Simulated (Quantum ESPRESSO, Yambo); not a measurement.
**Si3NiP4 (I-42m): G0W0 in Yambo against the screening cutoff**

Aim: move the screening cutoff of a G0W0 run on Si3NiP4 (I-42m) over a wide range.

Main program and level: Yambo 5.3.0; LDA and many-body steps on it, plane waves.

### Step 1. Set-up

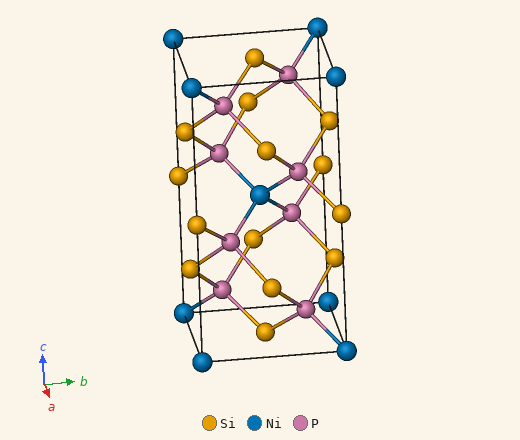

Start, viewed slightly off an axis; silicon orange, nickel blue, phosphorus pink. This picture shows the conventional cell, with its axes. Bonds to atoms that aren't drawn are left out. Some periodic images of atoms are drawn too.

Structure file:

```cif
data_structure
_symmetry_space_group_name_H-M 'I-42m'
_symmetry_Int_Tables_number 121
_cell_length_a 5.1598
_cell_length_b 5.1598
_cell_length_c 10.3500
_cell_angle_alpha 90.000
_cell_angle_beta 90.000
_cell_angle_gamma 90.000
_cell_volume 275.55
loop_
_atom_site_label
_atom_site_type_symbol
_atom_site_symmetry_multiplicity
_atom_site_Wyckoff_symbol
_atom_site_fract_x
_atom_site_fract_y
_atom_site_fract_z
_atom_site_occupancy
Si1 Si 2 b 0.50000 0.50000 0.00000 1
Si2 Si 4 d 0.50000 0.00000 0.25000 1
Ni1 Ni 2 a 0.00000 0.00000 0.00000 1
P1 P 8 i 0.74280 0.25720 0.38140 1
```

The cell and positions come from the Crystallography Open Database and are kept as given unless a step says otherwise.

### Step 2. 1 Ha

This step: Yambo 5.3.0; G0W0 on LDA, plane waves, norm-conserving pseudopotentials.

G0W0 replaces the xc potential by the self-energy, built once from these orbitals. Only a window of levels is corrected, while the sums run over the empty bands that the input names.

Contents of gw7.in:

```
HF_and_locXC
gw0
dyson
ppa
em1d
rim_cut
RandQpts= 1000000
RandGvec= 1 RL
EXXRLvcs= 90 Ry
VXCRLvcs= 360 Ry
Chimod= "HARTREE"
% BndsRnXp
 1 | 92 |
%
NGsBlkXp= 2 Ry
% LongDrXp
 1 | 1 | 1 |
%
% GbndRnge
 1 | 92 |
%
DysSolver= "n"
ExtendOut
PPAPntXp= 27.21138 eV
% QPkrange
 1 | 1 | 24 | 27 |
 13 | 13 | 24 | 27 |
%
```

Command:

```bash
OMP_NUM_THREADS=2 mpirun -n 4 yambo -F gw7.in -J gw7 -C gw7 > gw7.log
```

Output:

```text
 Yambo, version 5.3.0

 [02] CORE Variables Setup
 =========================

  [... cell, symmetries and grids as in the set-up ...]

  [02.05] Energies & Occupations
  ==============================

  [X] === General ===
  [X] Electronic Temperature                        :  0.000000  0.000000 [eV K]
  [X] Bosonic    Temperature                        :  0.000000  0.000000 [eV K]
  [X] Finite Temperature mode                       : no
  [X] El. density                                   :  0.36291E+24 [cm-3]
  [X] Fermi Level                                   :  8.628615 [eV]

  [X] === Gaps and Widths ===
  [X] Conduction Band Min                           :  0.299876 [eV]
  [X] Valence Band Max                              :  0.000000 [eV]
  [X] Filled Bands                                  :  25
  [X] Empty Bands                                   :   26  292
  [X] Direct Gap                                    :  0.500694 [eV]
  [X] Direct Gap localized at k                     :  1
  [X] Indirect Gap                                  :  0.299876 [eV]
  [X] Indirect Gap between kpts                     :   1  13
  [X] Last valence band width                       :  0.934532 [eV]
  [X] 1st conduction band width                     :  1.433728 [eV]

 [03] Transferred momenta grid and indexing
 ==========================================

 IBZ Q-points                                      :  13
 BZ  Q-points                                      :   64

 K/Q-points units:
 rlu = crystal or reduced units; cc = cartesian coordinates; iku = interal k-units

 Q [ 1]         [rlu]:  0.000000  0.000000  0.000000
 Q [ 2]         [rlu]: -0.14272E-16 -0.32589E-16  0.25000
 Q [ 3]         [rlu]:  0.28545E-16  0.65179E-16 -0.50000
 Q [ 4]         [rlu]:  0.84324E-16  0.25000     -0.42691E-16
 Q [ 5]         [rlu]:  0.55002E-16  0.25000      0.25000
 Q [ 6]         [rlu]: -0.16865E-15 -0.50000      0.85382E-16
 Q [ 7]         [rlu]: -0.19640E-15 -0.50000      0.25000
 Q [ 8]         [rlu]:  0.250000  0.250000  0.250000
 Q [ 9]         [rlu]:  0.250000  0.250000 -0.250000
 Q [10]         [rlu]:  0.250000  0.500000 -0.500000
 Q [11]         [rlu]:  0.250000 -0.250000  0.250000
 Q [12]         [rlu]:  0.250000  0.750000 -0.500000
 Q [13]         [rlu]:  0.500000  0.500000 -0.500000

 [04] Coloumb potential Random Integration (RIM)
 ===============================================

  [04.01] RIM initialization
  ==========================

  * Diagonal components only detected *

  8 x (sBL volume)        :  0.033349 [a.u.]
  sBZ random points       :  1000000
  Points outside the sBZ  :   7980836
  RL volume               :  0.266788 [a.u.]
  Integrated volume       :  0.267429 [a.u.]

  [04.02] RIM integrals
  =====================

  Gamma point sphere radius             :  0.058386 [a.u.]
  Points outside the sphere             :   800445
  [Int_sBZ(q=0) 1/q^2]*(Vol_sBZ)^(-1/3) =:  7.744400
                                 should be <:  7.795600

  Summary of Coulomb integrals for non-metallic bands |Q|[au] RIM/Bare

  Q [1] 0.100000E-4 0.993432 * Q [9] 0.160624 1.018497
  Q [4] 0.180007 1.073074 * Q [2] 0.227826 1.072757
  Q [7] 0.278756 1.032703 * Q [10] 0.289832 1.017420
  Q [13] 0.321248 1.007009 * Q [11] 0.322195 1.029883
  Q [6] 0.360013 1.020963 * Q [5] 0.369069 1.023775
  Q [12] 0.393834 1.010878 * Q [3] 0.455652 1.017259
  Q [8] 0.483134 1.014294

 [05] Dipoles
 ============

  [05.01] Setup: observables and procedures
  =========================================

  [WARNING] [x,Vnl] slows the Dipoles computation. To neglect it rename the ns.kb_pp file

 [06] Dynamic Dielectric Matrix (PPA)
 ====================================

 [WR./gw7//ndb.pp]---------------------------------------------------------------
  Brillouin Zone Q/K grids (IBZ/BZ)                :   13   64   13   64
  RL vectors                                       :  17597 [WF]
  Coulomb cutoff potential                         : none
  Electronic Temperature                           :  0.000000 [K]
[...]
wavefunctions                                    : Slater exchange(X)+Perdew & Wang(C)
  Global Gauge                                     : length
  X matrix size                                    :   45
  X band range                                     :    1   92
  X e/h energy range                               : -1.000000 -1.000000 [eV]
  X Time ordering                                  : R
  X Hxc Kernel                                     : HARTREE
  X Drude frequency                                :  0.000000  0.000000
  X poles                                          :  100.0000 [o/o]
  RL vectors in the sum                            :  17597
  [r,Vnl] included                                 : yes
  Field direction                                  :  0.577350E-5  0.577350E-5  0.577350E-5
  BZ energy Double Grid                            : no
  BZ energy DbGd points                            : 0
  BZ Q point size factor                           : -1.000000
  X Optical Averaged directions                    : none

 [07] Local Exchange-Correlation + Non-Local Fock
 ================================================

 [VXC] Plane waves :  107243
 [EXS] Plane waves :  13417

 QP @ state[ 1 ] K range:  1  1
 QP @ state[ 1 ] b range:  24  27
 QP @ state[ 2 ] K range:  13  13
 QP @ state[ 2 ] b range:  24  27

 [xc] Functional : Slater exchange(X)+Perdew & Wang(C)
 [xc] LIBXC used to calculate xc functional
  PP Number of Atomic Species                      :  3
  NLCC RL compoments                               :  107243
  PP Number of Atomic Species                      :  3
  NLCC RL compoments                               :  107243

 [xc] E_xc :  -26.40035 [Ha]
      E_xc :  -52.80070 [Ry]

  Local XC kind (lXC) : Slater exchange(X)+Perdew & Wang(C)
  Non-Local XC kind (nlXC) : Hartree-Fock

  Corrections @ K [1] :  [eV]
 <24|nlXC|24> = -20.65664  0.49052E-17 <24|lXC|24> = -18.21105 -0.47204E-16
 <25|nlXC|25> = -20.65660 -0.63161E-17 <25|lXC|25> = -18.21105  0.18882E-15
 <26|nlXC|26> = -15.77672  0.10852E-17 <26|lXC|26> = -17.47152  0.75527E-15
 <27|nlXC|27> = -10.30010  0.27246E-18 <27|lXC|27> = -13.68769  0.37763E-15

  Corrections @ K [13] :  [eV]
 <24|nlXC|24> = -18.85377  0.34727E-18 <24|lXC|24> = -16.23389 -0.18882E-15
 <25|nlXC|25> = -26.89156 -0.24758E-17 <25|lXC|25> = -22.76025 -0.33043E-15
 <26|nlXC|26> = -7.731606  0.55814E-19 <26|lXC|26> = -11.43481 -0.41304E-16
 <27|nlXC|27> = -13.28647  0.19044E-17 <27|lXC|27> = -15.80860 -0.47204E-16

  [07.01] Hartree-Fock occupations report
  =======================================

  [Hartree-Fock] === General ===
  [Hartree-Fock] Electronic Temperature             :  0.000000  0.000000 [eV K]
  [Hartree-Fock] Bosonic    Temperature             :  0.000000  0.000000 [eV K]
  [Hartree-Fock] Finite Temperature mode            : no
  [Hartree-Fock] El. density                        :  0.36291E+24 [cm-3]
  [Hartree-Fock] Fermi Level                        :  8.628615 [eV]

  [Hartree-Fock] === Gaps and Widths ===
  [Hartree-Fock] Conduction Band Min                :  0.312421 [eV]
  [Hartree-Fock] Valence Band Max                   : -0.108007 [eV]
  [Hartree-Fock] Filled Bands                       :  25
  [Hartree-Fock] Empty Bands                        :   26  292
  [Hartree-Fock] Direct Gap                         :  0.895030 [eV]
  [Hartree-Fock] Direct Gap localized at k          :  2
  [Hartree-Fock] Indirect Gap                       :  0.420428 [eV]
  [Hartree-Fock] Indirect Gap between kpts          :   2   9
  [Hartree-Fock] Last valence band width            :  4.957838 [eV]
  [Hartree-Fock] 1st conduction band width          :  3.690657 [eV]

 [08] Dyson equation: Newton solver
 ==================================

  [08.01] G0W0 (W PPA)
  ====================

  [  GW  ] Bands range     :    1   92
  [GW/PPA] G damping       :  0.100000 [eV]

  QP @ state[ 1 ] K range:  1  1
  QP @ state[ 1 ] b range:  24  27
  QP @ state[ 2 ] K range:  13  13
  QP @ state[ 2 ] b range:  24  27

   Sc/G bands                                       :    1   92
   Sc/G damping                                     :  0.100000 ev
   Sc bands terminator                              : no
   Sx RL components                                 :  13417

   QP @ state[ 1 ] K range                          :  1  1
   QP @ state[ 1 ] b range                          :  24  27
   QP @ state[ 2 ] K range                          :  13  13
   QP @ state[ 2 ] b range                          :  24  27
   GF energies kind                                 : Slater exchange(X)+Perdew & Wang(C)
   GF WF`s kind                                     : Slater exchange(X)+Perdew & Wang(C)
   Xs energies kind                                 : Slater exchange(X)+Perdew & Wang(C)
   Xs WF`s kind                                     : Slater exchange(X)+Perdew & Wang(C)

 [11] Game Over & Game summary
```

The job ended after 3.9 min (4 MPI ranks of Arm Neoverse V2, shared host; peak memory 7 GiB; 27 min of CPU time).

This step gave:

* G0W0 gap on the points computed: 0.6156 eV
* starting gap on the mesh: 0.2999 eV
* k of the valence top: 0, 0, 0
* k of the conduction bottom: -0.5, -0.5, -0.5
* least direct G0W0 gap on the computed points: 0.6961 eV
* Z at the valence top: 0.7722
* Z at the conduction bottom: 0.7804

The gap on the mesh goes from 0.30 eV to 0.62 eV, a correction of +0.32 eV.

### Step 3. 1.75 Ha

gw8.in, as its differences from gw7.in of step 2:

```diff
@@ -14,3 +14,3 @@
 %
-NGsBlkXp= 2 Ry
+NGsBlkXp= 3.5 Ry
 % LongDrXp
```

Command:

```bash
OMP_NUM_THREADS=2 mpirun -n 4 yambo -F gw8.in -J gw8 -C gw8 > gw8.log
```

Output:

```text
 Yambo, version 5.3.0

 [02] CORE Variables Setup
 =========================

  [... cell, symmetries and grids as in the set-up ...]

  [02.05] Energies & Occupations
  ==============================

  [X] === General ===
  [X] Electronic Temperature                        :  0.000000  0.000000 [eV K]
  [X] Bosonic    Temperature                        :  0.000000  0.000000 [eV K]
  [X] Finite Temperature mode                       : no
  [X] El. density                                   :  0.36291E+24 [cm-3]
  [X] Fermi Level                                   :  8.628615 [eV]

  [X] === Gaps and Widths ===
  [X] Conduction Band Min                           :  0.299876 [eV]
  [X] Valence Band Max                              :  0.000000 [eV]
  [X] Filled Bands                                  :  25
  [X] Empty Bands                                   :   26  292
  [X] Direct Gap                                    :  0.500694 [eV]
  [X] Direct Gap localized at k                     :  1
  [X] Indirect Gap                                  :  0.299876 [eV]
  [X] Indirect Gap between kpts                     :   1  13
  [X] Last valence band width                       :  0.934532 [eV]
  [X] 1st conduction band width                     :  1.433728 [eV]

 [03] Transferred momenta grid and indexing
 ==========================================

 IBZ Q-points                                      :  13
 BZ  Q-points                                      :   64

 K/Q-points units:
 rlu = crystal or reduced units; cc = cartesian coordinates; iku = interal k-units

 Q [ 1]         [rlu]:  0.000000  0.000000  0.000000
 Q [ 2]         [rlu]: -0.14272E-16 -0.32589E-16  0.25000
 Q [ 3]         [rlu]:  0.28545E-16  0.65179E-16 -0.50000
[...]
[Hartree-Fock] Finite Temperature mode            : no
  [Hartree-Fock] El. density                        :  0.36291E+24 [cm-3]
  [Hartree-Fock] Fermi Level                        :  8.628615 [eV]

  [Hartree-Fock] === Gaps and Widths ===
  [Hartree-Fock] Conduction Band Min                :  0.312421 [eV]
  [Hartree-Fock] Valence Band Max                   : -0.108007 [eV]
  [Hartree-Fock] Filled Bands                       :  25
  [Hartree-Fock] Empty Bands                        :   26  292
  [Hartree-Fock] Direct Gap                         :  0.895030 [eV]
  [Hartree-Fock] Direct Gap localized at k          :  2
  [Hartree-Fock] Indirect Gap                       :  0.420428 [eV]
  [Hartree-Fock] Indirect Gap between kpts          :   2   9
  [Hartree-Fock] Last valence band width            :  4.957838 [eV]
  [Hartree-Fock] 1st conduction band width          :  3.690657 [eV]

 [08] Dyson equation: Newton solver
 ==================================

  [08.01] G0W0 (W PPA)
  ====================

  [  GW  ] Bands range     :    1   92
  [GW/PPA] G damping       :  0.100000 [eV]

  QP @ state[ 1 ] K range:  1  1
  QP @ state[ 1 ] b range:  24  27
  QP @ state[ 2 ] K range:  13  13
  QP @ state[ 2 ] b range:  24  27

   Sc/G bands                                       :    1   92
   Sc/G damping                                     :  0.100000 ev
   Sc bands terminator                              : no
   Sx RL components                                 :  13417

   QP @ state[ 1 ] K range                          :  1  1
   QP @ state[ 1 ] b range                          :  24  27
   QP @ state[ 2 ] K range                          :  13  13
   QP @ state[ 2 ] b range                          :  24  27
   GF energies kind                                 : Slater exchange(X)+Perdew & Wang(C)
   GF WF`s kind                                     : Slater exchange(X)+Perdew & Wang(C)
   Xs energies kind                                 : Slater exchange(X)+Perdew & Wang(C)
   Xs WF`s kind                                     : Slater exchange(X)+Perdew & Wang(C)

 [11] Game Over & Game summary
```

Elapsed: 4.1 min, on 4 MPI ranks; peak memory 7 GiB.

This step gave:

```
G0W0 gap on the points computed              : 0.5470 eV
starting gap on the mesh                     : 0.2999 eV
k of the valence top                         : 0, 0, 0
k of the conduction bottom                   : -0.5, -0.5, -0.5
least direct G0W0 gap on the computed points : 0.7239 eV
Z at the valence top                         : 0.7553
Z at the conduction bottom                   : 0.7859
```

Against the run before, the gap moves by −0.069 eV.

### Step 4. 3.5 Ha

gw9.in, as its differences from gw8.in of step 3:

```diff
@@ -14,3 +14,3 @@
 %
-NGsBlkXp= 3.5 Ry
+NGsBlkXp= 7 Ry
 % LongDrXp
```

Command:

```bash
OMP_NUM_THREADS=2 mpirun -n 4 yambo -F gw9.in -J gw9 -C gw9 > gw9.log
```

Output:

```text
 Yambo, version 5.3.0

 [02] CORE Variables Setup
 =========================

  [... cell, symmetries and grids as in the set-up ...]

  [02.05] Energies & Occupations
  ==============================

  [X] === General ===
  [X] Electronic Temperature                        :  0.000000  0.000000 [eV K]
  [X] Bosonic    Temperature                        :  0.000000  0.000000 [eV K]
  [X] Finite Temperature mode                       : no
  [X] El. density                                   :  0.36291E+24 [cm-3]
[...]
Sx RL components                                 :  13417

   QP @ state[ 1 ] K range                          :  1  1
   QP @ state[ 1 ] b range                          :  24  27
   QP @ state[ 2 ] K range                          :  13  13
   QP @ state[ 2 ] b range                          :  24  27
   GF energies kind                                 : Slater exchange(X)+Perdew & Wang(C)
   GF WF`s kind                                     : Slater exchange(X)+Perdew & Wang(C)
   Xs energies kind                                 : Slater exchange(X)+Perdew & Wang(C)
   Xs WF`s kind                                     : Slater exchange(X)+Perdew & Wang(C)

 [11] Game Over & Game summary
```

The job ended after 4.8 min (4 MPI ranks; peak memory 7 GiB).

Numbers from this step:

- G0W0 gap on the points computed: 0.5267 eV
- starting gap on the mesh: 0.2999 eV
- k of the valence top: 0, 0, 0
- k of the conduction bottom: -0.5, -0.5, -0.5
- least direct G0W0 gap on the computed points: 0.7490 eV

Against the run before, the gap moves by −0.020 eV.

### Step 5. 4.5 Ha

gw10.in, as its differences from gw9.in of step 4:

```diff
@@ -14,3 +14,3 @@
 %
-NGsBlkXp= 7 Ry
+NGsBlkXp= 9 Ry
 % LongDrXp
```

Command:

```bash
OMP_NUM_THREADS=2 mpirun -n 4 yambo -F gw10.in -J gw10 -C gw10 > gw10.log
```

Output:

```text
 Yambo, version 5.3.0

 [02] CORE Variables Setup
 =========================

  [... cell, symmetries and grids as in the set-up ...]

  [02.05] Energies & Occupations
  ==============================

  [X] === General ===
  [X] Electronic Temperature                        :  0.000000  0.000000 [eV K]
  [X] Bosonic    Temperature                        :  0.000000  0.000000 [eV K]
  [X] Finite Temperature mode                       : no
  [X] El. density                                   :  0.36291E+24 [cm-3]
[...]
Sx RL components                                 :  13417

   QP @ state[ 1 ] K range                          :  1  1
   QP @ state[ 1 ] b range                          :  24  27
   QP @ state[ 2 ] K range                          :  13  13
   QP @ state[ 2 ] b range                          :  24  27
   GF energies kind                                 : Slater exchange(X)+Perdew & Wang(C)
   GF WF`s kind                                     : Slater exchange(X)+Perdew & Wang(C)
   Xs energies kind                                 : Slater exchange(X)+Perdew & Wang(C)
   Xs WF`s kind                                     : Slater exchange(X)+Perdew & Wang(C)

 [11] Game Over & Game summary
```

The job ended after 6.6 min (4 MPI ranks; peak memory 7 GiB).

Numbers from this step:

- G0W0 gap on the points computed: 0.5090 eV
- starting gap on the mesh: 0.2999 eV
- k of the valence top: 0, 0, 0
- k of the conduction bottom: -0.5, -0.5, -0.5
- least direct G0W0 gap on the computed points: 0.7509 eV

Against the run before, the gap moves by −0.018 eV.

### Step 6. Side by side

Times are wall times on 4 MPI ranks of Arm Neoverse V2, shared host, good to a factor of about two.

```
    run   mesh  bands  screening cutoff (eV)  DFT gap (eV)  gap on the mesh (eV)  direct (eV)     time
   1 Ha  4×4×4     92                   27.2         0.300                 0.616        0.696  3.9 min
1.75 Ha  4×4×4     92                   47.6         0.300                 0.547        0.724  4.1 min
 3.5 Ha  4×4×4     92                   95.2         0.300                 0.527        0.749  4.8 min
 4.5 Ha  4×4×4     92                  122.5         0.300                 0.509        0.751  6.6 min
```

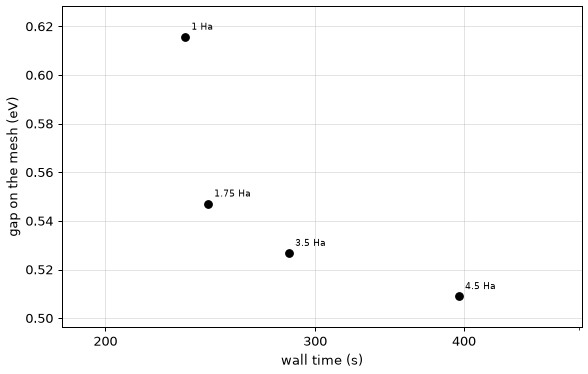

Result against wall time.

### Step 7. Outcome

```
1 Ha         : 0.616 eV
1.75 Ha      : 0.547 eV
3.5 Ha       : 0.527 eV
4.5 Ha       : 0.509 eV
known limits : not at the basis limit; no spin polarisation; d states lean on the start
```

What this shows: The setting moved: screening cutoff. From 1 Ha to 4.5 Ha the gap moves by −0.11 eV. The last step still moves it by −0.018 eV. Bands and screening cutoff are coupled, so a series along one setting does not show full convergence. Bands and cutoff are finite, so the gap is not at the basis limit. The miss can reach some tenths of an eV and take either sign; the mesh is an error of its own. In the G0W0 runs levels were corrected at 2 k points alone, so a gap called «on the mesh» is the least over those, and an edge elsewhere would be missed. The runs have no spin polarisation. For a closed low-spin shell that is the natural state; where a d or f shell is open it is a constraint, and the gap is then not the crystal's own. With d states at the gap, one-shot GW leans hard on its start.

[Paths, hosts, dates, memory and timing lines, banners, echoed tables and standing remarks are left out of the program output.]

[Logs are printed without paths, hosts, clocks, repeated set-up lines and the standing remarks that a program may print on its own settings, such as how far it seeks lower states.]

[Runs of the session that timed out or met a known fault of the program may be left out.]

[Hosts, paths, dates, database ids (printed as entryN), source tags and the programs' standing remarks are cut or masked in the printed files.]

[This study's Quantum ESPRESSO runs used version 7.5.]
